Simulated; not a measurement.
## Geometry relaxation, with input and output: Al$_{4}$Cu$_{2}$H (part 1 of 2)

System: Al$_{4}$Cu$_{2}$H (slab, 7 atoms in the cell).
Method: DFT PBE, scalar-relativistic, plane waves, PAW, PAW set soft_1, no spin polarisation.

The structure derives from a Materials Project entry. The input holds or restrains some coordinates. Forces given for the steps count only the free coordinates. Figures and captions count atoms from 1; the log counts them from 0 in places.

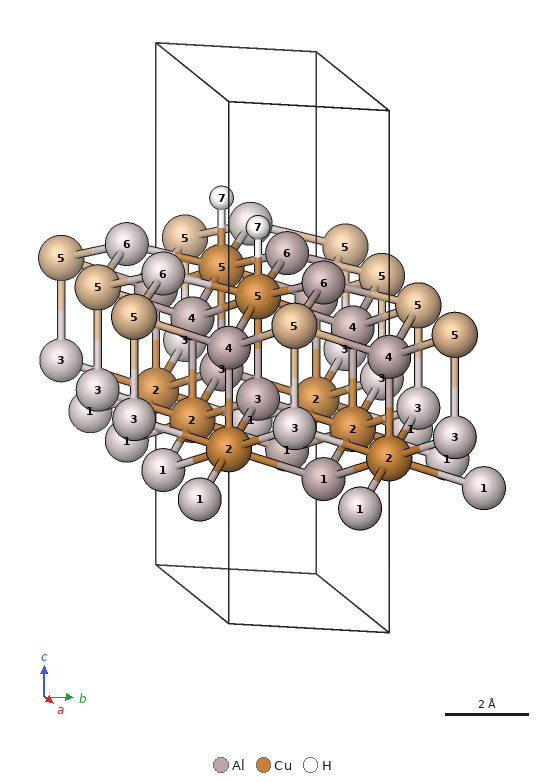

Figure 1. The starting structure (ball-and-stick view of the 2 × 1 repeat of the cell, with the vacuum cut short, seen slightly off an axis; neighbours outside the cell are drawn fainter; atoms are numbered from 1 in the order of the input). An atom can appear more than once, as a periodic image.

The input:
```yaml
crystal:
  lattice:
    - [4.0889418899, 0.0, 0.0]
    - [2.0442840433, 3.5412354524, 0.0]
    - [0.0, 0.0, 20.3610078836]
  atoms:
    - { symbol: Al, position: [0.6667174561, 0.6667174561, 0.1964539291] }
    - { symbol: Cu, position: [6.09473e-05, 6.09473e-05, 0.2374472084] }
    - { symbol: Al, position: [0.3334044385, 0.3334044385, 0.2784404877] }
    - { symbol: Al, position: [5.42489e-05, 5.42489e-05, 0.3605162434] }
    - { symbol: Cu, position: [0.3333908767, 0.3333908767, 0.4027831442] }
    - { symbol: Al, position: [0.6667259434, 0.6667259434, 0.4351949537] }
    - { symbol: H, position: [1.3333926101, 1.3333926101, 0.4867029483] }
basis:
  ecutwfc: 420
kpoints:
  mp_grid: { grid: [9, 9, 1] }
hamiltonian:
  xc: pbe
  pseudopotentials: { kind: paw, paw: { folder: soft_1 } }
scf:
  occupations: { method: gaussian, width: 0.1 }
output:
  forces: true
  eigenvalues: true
relax:
  adjacent_minimum: "off"
  f_tol: 0.025
  max_steps: 16
  constraints: [{ sites: [0, 1, 2, 3, 4, 5] }, { sites: [6], fix: xy }]
efield:
  axis: 3
  dipole_correction: true
  ramp_width: 0.04
```

Run on 1 thread of Intel Xeon (Granite Rapids), 32 GiB of memory available, shared host.

Launched with:
```bash
dft run input.yaml --threads 1 --pin off --max-ram 3072MiB --backend cpu --events-out ev --progress --plain --runs-dir out
```

What the program printed:
```
Engine: dft, x86_64-unknown-linux-gnu
Pseudopotentials: kind: paw
Pseudopotential: Al, paw, valence charge 3, recommended cutoff 420 eV (normal), [file]
Pseudopotential: Cu, paw, valence charge 19, recommended cutoff 420 eV (normal), [file]
Pseudopotential: H, paw, valence charge 1, recommended cutoff 420 eV (normal), [file]
Functional definition: PBE
  parameter kappa = 0.804
  parameter beta = 0.06672455060314922
  exchange = pbe_x(kappa = kappa, mu = beta*pi^2/3)
  correlation = pbe_c(beta = beta)
Crystal: 7 atoms, lattice volume = 294.825 Å³
Basis set: ecut = 420 eV, 5757 PW (Γ), exchange–correlation on 60×60×288 points (8 copies of the dense FFT grid, shifted against one another)
Bands: 33, of which v1, the nominal top of the filled ones, is band 26 counted from 1 (25 counted from 0)
Symmetry: 2 space group operations
Space group: Cm (ITA 8), of the structure as read, at distance tolerance 6.7e-5 Å
k-points: 25 of 81 (time reversal used)
Non-local potential: Al, projectors of the file, l = 0: 2, l = 1: 2, l = 2: 1
Non-local potential: Cu, projectors of the file, l = 0: 3, l = 1: 2, l = 2: 3, l = 3: 1
Non-local potential: H, projectors of the file, l = 0: 2, l = 1: 1
PAW form: soft (Blöchl's): semilocal exchange-correlation on the pseudo side does not see the compensation charge
PAW one-centre angular grid: Al, 110 points (default); XC on 64 Gauss nodes
PAW one-centre angular grid: Cu, 590 points (default); XC on 64 Gauss nodes
PAW one-centre angular grid: H, 110 points (default); XC on 64 Gauss nodes
Initial density: superposition of atomic densities (neutral atoms: chi_scale 0, normalization atom)
Initial wavefunctions: pseudopotential atomic-orbital guess
Functional: x = pbe(κ = 0.804, μ = 0.2195149727645171), c = pbe(β = 0.06672455060314922)
SCF iter   1: F=—  HF=-15420.289689 eV  |F-HF|=—  |Δ(HF+E_count)|=         —  Δρ=1.50e-1  dr2=4.59e1  ethr=3.10e-3  p=-0.000 e·Å  D=-4.32e-7 V/Å  ΔV_dip=0.00 eV  dr2_dipole=1.69e-1  V_vac-E_F(+/−)=5.74/5.74 eV  ⟨swp⟩=11.1  Hψ=4742  notcnv=0
efield: sawtooth ramp at fractional position 0.8216 (placed from the atoms, in the widest stretch of the axis that holds none; the zero of the levels goes with the place), width 0.0400; the density the first Hamiltonian is built on has a dipole p = -0.000 e·Å; the dipole correction subtracts the counter field D = -4.32e-7 V/Å, which shifts the + side's vacuum level by +0.00 eV against the − side's; the planar-averaged density in the ramp window peaks in size at 7.4e-6 e/Å³
preconditioner: auto → LDOS  [insulator: Δε(μ)=0.181 eV  Ē_g=6.153 eV  σ=0.100 eV  W_gap=0.79  n_scr=54 (ndim 8)  ℏωp=12.8 eV  f_vac=0.555  D(μ)=0.85/eV (n_scr^D=4)  ε∞_Penn≈5.3  β→1.0]
SCF iter   2: F=—  HF=-15470.158123 eV  |F-HF|=—  |Δ(HF+E_count)|=    4.99e1  Δρ=2.78e-1  dr2=1.47e2  ethr=3.10e-3  p=0.090 e·Å  D=5.52e-2 V/Å  ΔV_dip=-1.12 eV  dr2_dipole=1.64e0  V_vac-E_F(+/−)=1.79/2.92 eV  ⟨swp⟩=5.1  Hψ=2955  notcnv=0  defer=50  recentre
SCF iter   3: F=—  HF=-15415.420338 eV  |F-HF|=—  |Δ(HF+E_count)|=    5.47e1  Δρ=2.45e-2  dr2=2.55e0  ethr=3.10e-3  p=0.008 e·Å  D=4.87e-3 V/Å  ΔV_dip=-0.10 eV  dr2_dipole=2.17e-4  V_vac-E_F(+/−)=4.85/4.95 eV  ⟨swp⟩=4.0  Hψ=3006  notcnv=0  defer=60
SCF iter   4: F=—  HF=-15415.055429 eV  |F-HF|=—  |Δ(HF+E_count)|=   3.65e-1  Δρ=1.29e-2  dr2=4.81e-1  ethr=3.10e-3  p=0.012 e·Å  D=7.53e-3 V/Å  ΔV_dip=-0.15 eV  dr2_dipole=1.47e-2  V_vac-E_F(+/−)=3.88/4.03 eV  ⟨swp⟩=2.1  Hψ=1153  notcnv=0  defer=61
SCF iter   5: F=—  HF=-15415.043966 eV  |F-HF|=—  |Δ(HF+E_count)|=   1.15e-2  Δρ=1.36e-2  dr2=4.35e-1  ethr=9.44e-4  p=0.033 e·Å  D=2.04e-2 V/Å  ΔV_dip=-0.42 eV  dr2_dipole=2.44e-2  V_vac-E_F(+/−)=3.60/4.02 eV  ⟨swp⟩=2.7  Hψ=1509  notcnv=0  defer=61
SCF iter   6: F=—  HF=-15414.989311 eV  |F-HF|=—  |Δ(HF+E_count)|=   5.47e-2  Δρ=4.44e-3  dr2=4.07e-2  ethr=8.52e-4  p=0.027 e·Å  D=1.65e-2 V/Å  ΔV_dip=-0.34 eV  dr2_dipole=5.74e-5  V_vac-E_F(+/−)=3.56/3.90 eV  ⟨swp⟩=2.2  Hψ=1241  notcnv=0  defer=61
SCF iter   7: F=—  HF=-15414.983129 eV  |F-HF|=—  |Δ(HF+E_count)|=   6.18e-3  Δρ=5.58e-4  dr2=6.71e-4  ethr=7.99e-5  p=0.025 e·Å  D=1.52e-2 V/Å  ΔV_dip=-0.31 eV  dr2_dipole=6.56e-7  V_vac-E_F(+/−)=3.53/3.84 eV  ⟨swp⟩=2.8  Hψ=1524  notcnv=0  defer=59
SCF iter   8: F=—  HF=-15414.983552 eV  |F-HF|=—  |Δ(HF+E_count)|=   4.23e-4  Δρ=2.46e-4  dr2=1.28e-4  ethr=1.32e-6  p=0.025 e·Å  D=1.51e-2 V/Å  ΔV_dip=-0.31 eV  dr2_dipole=6.36e-6  V_vac-E_F(+/−)=3.54/3.84 eV  ⟨swp⟩=2.1  Hψ=1202  notcnv=0  defer=59
SCF iter   9: F=—  HF=-15414.983600 eV  |F-HF|=—  |Δ(HF+E_count)|=   4.86e-5  Δρ=1.11e-4  dr2=2.62e-5  ethr=2.51e-7  p=0.024 e·Å  D=1.46e-2 V/Å  ΔV_dip=-0.30 eV  dr2_dipole=4.96e-7  V_vac-E_F(+/−)=3.54/3.84 eV  ⟨swp⟩=2.0  Hψ=1143  notcnv=0  defer=59
SCF iter  10: F=-15414.983607 eV  HF=-15414.983605 eV  |F-HF|=1.59e-6  |Δ(HF+E_count)|=   4.74e-6  Δρ=2.14e-5  dr2=9.07e-7  ethr=3.06e-8  p=0.024 e·Å  D=1.47e-2 V/Å  ΔV_dip=-0.30 eV  dr2_dipole=8.26e-9  V_vac-E_F(+/−)=3.54/3.84 eV  ⟨swp⟩=14.5  Hψ=4371  notcnv=0
SCF 1 converged in 10 iterations: F = -15414.983607 eV  dr2 = 9.07e-7
  greatest PAW one-centre occupation: 0.999 electrons in one spin orbital (limit 2), on the Cu atom at site 1 (counted from 0), in its partial waves of l = 0
relax step   1: F+E_penalty+E_count = -15414.98360679 eV  Δ(F+E_penalty+E_count) = +0.000e0 eV  max|allowed force component| = 8.483e-1 eV/Å  Δτ_max = 0.0000 Å  (10 SCF iters, dr2 threshold 1.56e-5 eV, accepted)
Initial density: handed on by an earlier stage of this run
Initial wavefunctions: those handed on with the density
iter 1 solved again at ethr=2.45e-5 eV; its pass at ethr=3.10e-3 eV (dr2=1.25e-2 eV) is discarded
SCF iter   1: F=—  HF=-15415.040584 eV  |F-HF|=—  |Δ(HF+E_count)|=         —  Δρ=2.08e-3  dr2=1.20e-2  ethr=2.45e-5  p=0.024 e·Å  D=1.47e-2 V/Å  ΔV_dip=-0.30 eV  dr2_dipole=1.92e-3  V_vac-E_F(+/−)=3.55/3.85 eV  ⟨swp⟩=2.0  Hψ=2705  notcnv=0  defer=55
efield: sawtooth ramp at fractional position 0.8216 (handed on by an earlier solve), width 0.0400; the density the first Hamiltonian is built on has a dipole p = 0.024 e·Å; the dipole correction subtracts the counter field D = 1.47e-2 V/Å, which shifts the + side's vacuum level by -0.30 eV against the − side's; the planar-averaged density in the ramp window peaks in size at 5.7e-6 e/Å³
preconditioner: auto → LDOS  [insulator: Δε(μ)=0.293 eV  Ē_g=6.819 eV  σ=0.100 eV  W_gap=0.53  n_scr=54 (ndim 8)  ℏωp=12.8 eV  f_vac=0.574  D(μ)=1.27/eV (n_scr^D=4)  ε∞_Penn≈4.5  β→1.0]
SCF iter   2: F=—  HF=-15415.041909 eV  |F-HF|=—  |Δ(HF+E_count)|=   1.33e-3  Δρ=3.28e-3  dr2=3.03e-2  ethr=2.36e-5  p=0.047 e·Å  D=2.91e-2 V/Å  ΔV_dip=-0.59 eV  dr2_dipole=6.77e-3  V_vac-E_F(+/−)=3.33/3.92 eV  ⟨swp⟩=2.0  Hψ=1353  notcnv=0  defer=55
SCF iter   3: F=—  HF=-15415.042808 eV  |F-HF|=—  |Δ(HF+E_count)|=   8.99e-4  Δρ=4.13e-3  dr2=3.50e-2  ethr=2.36e-5  p=0.035 e·Å  D=2.13e-2 V/Å  ΔV_dip=-0.43 eV  dr2_dipole=1.31e-3  V_vac-E_F(+/−)=3.42/3.86 eV  ⟨swp⟩=2.0  Hψ=1475  notcnv=0  defer=55
SCF iter   4: F=—  HF=-15415.039958 eV  |F-HF|=—  |Δ(HF+E_count)|=   2.85e-3  Δρ=2.75e-3  dr2=1.62e-2  ethr=2.36e-5  p=0.035 e·Å  D=2.12e-2 V/Å  ΔV_dip=-0.43 eV  dr2_dipole=8.46e-4  V_vac-E_F(+/−)=3.43/3.86 eV  ⟨swp⟩=1.0  Hψ=1025  notcnv=0  defer=55
SCF iter   5: F=—  HF=-15415.037820 eV  |F-HF|=—  |Δ(HF+E_count)|=   2.14e-3  Δρ=6.32e-4  dr2=7.78e-4  ethr=2.36e-5  p=0.036 e·Å  D=2.19e-2 V/Å  ΔV_dip=-0.45 eV  dr2_dipole=5.42e-6  V_vac-E_F(+/−)=3.43/3.88 eV  ⟨swp⟩=2.0  Hψ=879  notcnv=0  defer=55
SCF iter   6: F=—  HF=-15415.037702 eV  |F-HF|=—  |Δ(HF+E_count)|=   1.17e-4  Δρ=7.88e-5  dr2=1.24e-5  ethr=1.53e-6  p=0.035 e·Å  D=2.18e-2 V/Å  ΔV_dip=-0.44 eV  dr2_dipole=1.12e-7  V_vac-E_F(+/−)=3.43/3.88 eV  ⟨swp⟩=2.0  Hψ=1008  notcnv=0  defer=55
SCF iter   7: F=-15415.037699 eV  HF=-15415.037700 eV  |F-HF|=1.84e-6  |Δ(HF+E_count)|=   1.92e-6  Δρ=3.38e-5  dr2=2.22e-6  ethr=2.44e-8  p=0.035 e·Å  D=2.17e-2 V/Å  ΔV_dip=-0.44 eV  dr2_dipole=2.67e-8  V_vac-E_F(+/−)=3.43/3.88 eV  ⟨swp⟩=13.0  Hψ=4028  notcnv=0
SCF 2 converged in 7 iterations: F = -15415.037699 eV  dr2 = 2.22e-6
relax step   2: F+E_penalty+E_count = -15415.03769863 eV  Δ(F+E_penalty+E_count) = -5.409e-2 eV  max|allowed force component| = 2.618e-1 eV/Å  Δτ_max = 0.0939 Å  (7 SCF iters, dr2 threshold 4.50e-5 eV, accepted)
SCF iter   1: F=—  HF=-15415.042284 eV  |F-HF|=—  |Δ(HF+E_count)|=         —  Δρ=8.26e-4  dr2=1.72e-3  ethr=3.14e-5  p=0.035 e·Å  D=2.17e-2 V/Å  ΔV_dip=-0.44 eV  dr2_dipole=2.15e-4  V_vac-E_F(+/−)=3.44/3.88 eV  ⟨swp⟩=2.0  Hψ=1789  notcnv=0  defer=32
efield: sawtooth ramp at fractional position 0.8216 (handed on by an earlier solve), width 0.0400; the density the first Hamiltonian is built on has a dipole p = 0.035 e·Å; the dipole correction subtracts the counter field D = 2.17e-2 V/Å, which shifts the + side's vacuum level by -0.44 eV against the − side's; the planar-averaged density in the ramp window peaks in size at 4.9e-6 e/Å³
preconditioner: auto → LDOS  [insulator: Δε(μ)=0.290 eV  Ē_g=6.827 eV  σ=0.100 eV  W_gap=0.52  n_scr=54 (ndim 8)  ℏωp=12.8 eV  f_vac=0.575  D(μ)=1.27/eV (n_scr^D=4)  ε∞_Penn≈4.5  β→1.0]
SCF iter   2: F=—  HF=-15415.042455 eV  |F-HF|=—  |Δ(HF+E_count)|=   1.71e-4  Δρ=1.17e-3  dr2=3.73e-3  ethr=3.37e-6  p=0.043 e·Å  D=2.65e-2 V/Å  ΔV_dip=-0.54 eV  dr2_dipole=7.38e-4  V_vac-E_F(+/−)=3.37/3.91 eV  ⟨swp⟩=2.0  Hψ=1608  notcnv=0  defer=34
SCF iter   3: F=—  HF=-15415.042744 eV  |F-HF|=—  |Δ(HF+E_count)|=   2.89e-4  Δρ=1.66e-3  dr2=5.66e-3  ethr=3.37e-6  p=0.039 e·Å  D=2.38e-2 V/Å  ΔV_dip=-0.49 eV  dr2_dipole=2.04e-4  V_vac-E_F(+/−)=3.39/3.88 eV  ⟨swp⟩=2.0  Hψ=1401  notcnv=0  defer=34
SCF iter   4: F=—  HF=-15415.042299 eV  |F-HF|=—  |Δ(HF+E_count)|=   4.45e-4  Δρ=1.14e-3  dr2=2.78e-3  ethr=3.37e-6  p=0.039 e·Å  D=2.38e-2 V/Å  ΔV_dip=-0.48 eV  dr2_dipole=1.30e-4  V_vac-E_F(+/−)=3.40/3.88 eV  ⟨swp⟩=1.6  Hψ=797  notcnv=0  defer=34
SCF iter   5: F=—  HF=-15415.041931 eV  |F-HF|=—  |Δ(HF+E_count)|=   3.69e-4  Δρ=2.58e-4  dr2=1.29e-4  ethr=3.37e-6  p=0.039 e·Å  D=2.41e-2 V/Å  ΔV_dip=-0.49 eV  dr2_dipole=8.10e-7  V_vac-E_F(+/−)=3.40/3.89 eV  ⟨swp⟩=2.0  Hψ=909  notcnv=0  defer=34
iter 6 did not close the SCF: its close was put off until two iterations running show no level that it waits for move by more than its bar (scf_convergence_deferred on its scf_iter line)
SCF iter   6: F=-15415.041909 eV  HF=-15415.041910 eV  |F-HF|=7.23e-7  |Δ(HF+E_count)|=   2.08e-5  Δρ=1.59e-5  dr2=4.75e-7  ethr=8.40e-9  p=0.039 e·Å  D=2.40e-2 V/Å  ΔV_dip=-0.49 eV  dr2_dipole=7.30e-9  V_vac-E_F(+/−)=3.40/3.89 eV  ⟨swp⟩=11.0  Hψ=4667  notcnv=0
SCF iter   7: F=-15415.041909 eV  HF=-15415.041910 eV  |F-HF|=7.81e-7  |Δ(HF+E_count)|=   1.53e-8  Δρ=1.97e-5  dr2=7.65e-7  ethr=9.31e-10  p=0.039 e·Å  D=2.40e-2 V/Å  ΔV_dip=-0.49 eV  dr2_dipole=7.96e-9  V_vac-E_F(+/−)=3.40/3.89 eV  ⟨swp⟩=3.8  Hψ=2958  notcnv=0
SCF 3 converged in 7 iterations: F = -15415.041909 eV  dr2 = 7.65e-7
relax step   3: F+E_penalty+E_count = -15415.04190922 eV  Δ(F+E_penalty+E_count) = -4.211e-3 eV  max|allowed force component| = 2.346e-2 eV/Å  Δτ_max = 0.0342 Å  (7 SCF iters, dr2 threshold 4.28e-6 eV, accepted)
iter 1 solved again at ethr=1.49e-9 eV; its pass at ethr=3.10e-3 eV (dr2=7.59e-7 eV) is discarded
```

The PBE relaxation behind this (7 atoms in its input) took 46 s of wall time on one thread of Intel Xeon 6975P-C (Granite Rapids). The machine was shared with other jobs. The program was a development build.
